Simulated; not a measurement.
# Cr on the Al site in Al₂O₃: how the atoms around it move

Cr on the Al site in Al₂O₃, a crystal with space group R3̄c: neutral, in a supercell of 80 atoms whose total spin moment was set to 3 μB. The atoms were relaxed with PBEsol.

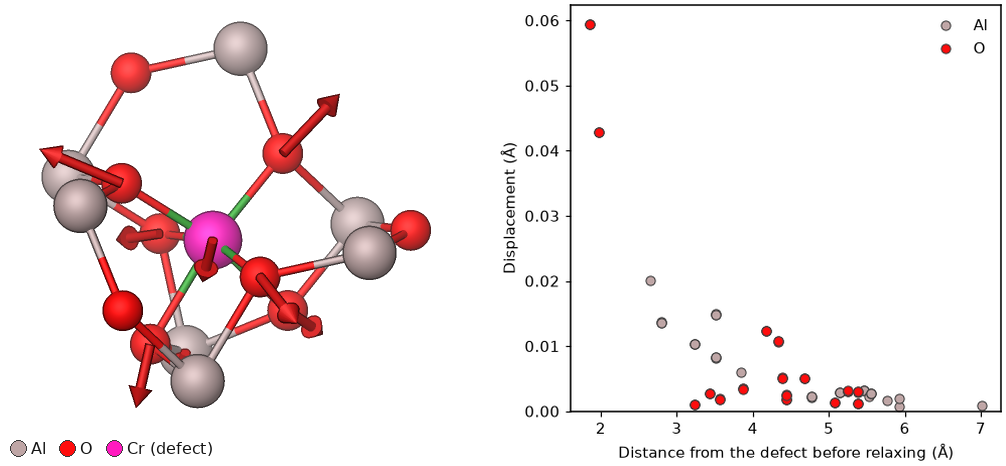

Left: the surroundings of the defect before relaxing, with arrows 25 times as long as the displacements. Right: how far each other atom moves.

The nearest neighbours of the Cr atom are six O. Their distance from it grows from 1.92 to 1.96 Å on average. The largest displacement of another atom is 0.06 Å; beyond 4.8 Å, half the shortest distance between a defect and its periodic image, no atom moves by more than 0.01 Å.

The run (relaxation of atoms, PBEsol, spin-polarised, Al31CrO48, 80 atoms, k-mesh 1×1×1, cutoff 420 eV) took 74 s on 4 threads of Arm Neoverse V2, shared host.
